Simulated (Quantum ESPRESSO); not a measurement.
Consider Ag2O3 (Pn-3m).

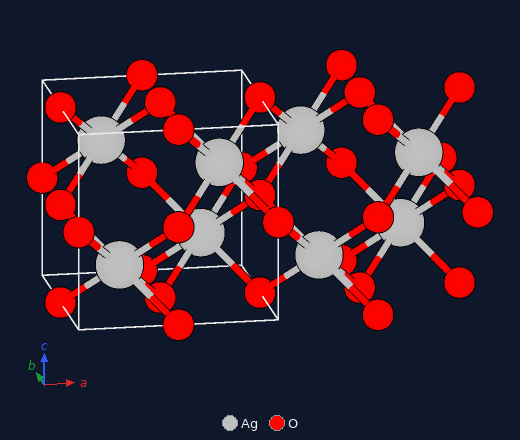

The structure (silver light grey, oxygen red). 2×1×1 cells are drawn. Some periodic images of atoms are drawn too.

```xyz
10
Lattice="4.9040 0.0000 0.0000 0.0000 4.9040 0.0000 0.0000 0.0000 4.9040" Properties=species:S:1:pos:R:3 pbc="T T T"
Ag    3.6780    1.2260    3.6780
Ag    3.6780    3.6780    1.2260
Ag    1.2260    3.6780    3.6780
Ag    1.2260    1.2260    1.2260
O     0.0000    0.0000    2.4520
O     0.0000    2.4520    2.4520
O     2.4520    2.4520    0.0000
O     0.0000    2.4520    0.0000
O     2.4520    0.0000    2.4520
O     2.4520    0.0000    0.0000
```

Absorber: atom 5, with 4 Ag at 2.12 Å (tetrahedral, site symmetry -42m). Method: Quantum ESPRESSO XSpectra, PBE, excited-electron core hole (neutral cell), 10-atom cell with 4.9 Å between holes, 6×6×6 k points, dipole transitions, Lorentzian half width 0.3 eV up to 4 eV, rising linearly to 2.5 eV at 25 eV.

What does the O K edge look like?

Main maxima up to 24 eV above the zero (height): 0.1 eV (3.22), 4.8 eV (1.04), 8.4 eV (1.65) and 15.8 eV (1.31). A K edge sees empty p states on the absorber. The total-energy difference is 536.63 eV. One term is added: -8.91 eV, since the hole is spin-paired here and a spin-polarised one costs that much less in the free atom (computed apart). The photon energy is then 527.72 eV. The functional leaves an error of a few eV in such absolute values.

The O K spectrum (energy from the energy zero of the input (xe0, at the border of filled and empty states); intensity scaled to a mean of 1 over the first 20 eV; the points at xe0, where the cut of filled states can leave a spike, are interpolated):

| E (eV) | intensity |
| --- | --- |
| -2.0 | 0.08 |
| -0.5 | 0.61 |
| 1.0 | 0.54 |
| 2.5 | 0.14 |
| 4.0 | 0.60 |
| 5.5 | 0.64 |
| 7.0 | 0.97 |
| 8.5 | 1.64 |
| 10.0 | 1.01 |
| 11.5 | 0.93 |
| 13.0 | 1.10 |
| 14.5 | 1.23 |
| 16.0 | 1.30 |
| 17.5 | 1.09 |
| 19.0 | 0.94 |
| 20.5 | 0.88 |
| 22.0 | 0.91 |
| 23.5 | 1.04 |
| 25.0 | 1.06 |
| 26.5 | 0.97 |
| 28.0 | 0.82 |
| 29.5 | 0.70 |
| 31.0 | 0.64 |

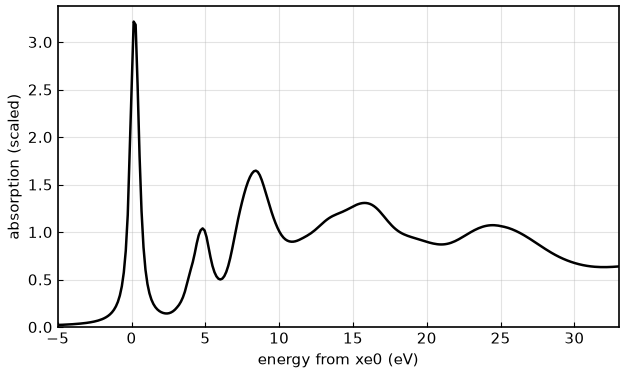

The O K edge.

The unit cell's mesh shows no gap over 0.35 eV. That is right for a metallic compound; for a small-gap or correlated insulator it would be the fault of the functional or of the assumed magnetic order, and the hole would be screened too well. The holes are only 4.9 Å apart, so the shape is probably not converged with cell size; no larger cell was run here. The structure is a published determination, not relaxed.

Wall times of the underlying runs (PBE, Ag2O3, 10 atoms, cutoff 50 Ry), on shared hosts:

| program | run | k-mesh | core hole | hardware | wall time |
| --- | --- | --- | --- | --- | --- |
| Quantum ESPRESSO's pw.x | SCF | 6×6×6 | – | 4 MPI ranks of Arm Neoverse N1 | 2.5 min |
| Quantum ESPRESSO's pw.x | SCF | 5×5×5 | XCH | 4 MPI ranks of Arm Neoverse N1 | 91 s |
| Quantum ESPRESSO's xspectra.x | a stored spectrum broadened anew | 6×6×6 | XCH | 1 thread of Arm Neoverse N1 | 7.7 s |

Each time is that of one step. Some steps read the files of earlier runs, which need not all be listed here.

[Banner, clock and machine lines of the logs are left out without a mark of their own.]

[Logs are printed without paths, hosts, clocks, repeated set-up lines and the standing remarks that a program may print on its own settings, such as how far it seeks lower states.]

[Hosts, paths, dates, database ids (printed as entryN), source tags and the programs' standing remarks are cut or masked in the printed files.]

[Lists of maxima count a maximum above −3 eV only where it reaches 4 % of the highest in the window and stands out from its surroundings by 2 % of it (1.5 % where it reaches 55 %); shoulders and weaker maxima are passed over, and of the rest the first, up to two pre-edge ones and the few strongest are named.]

[This study's Quantum ESPRESSO runs used version 7.5.]
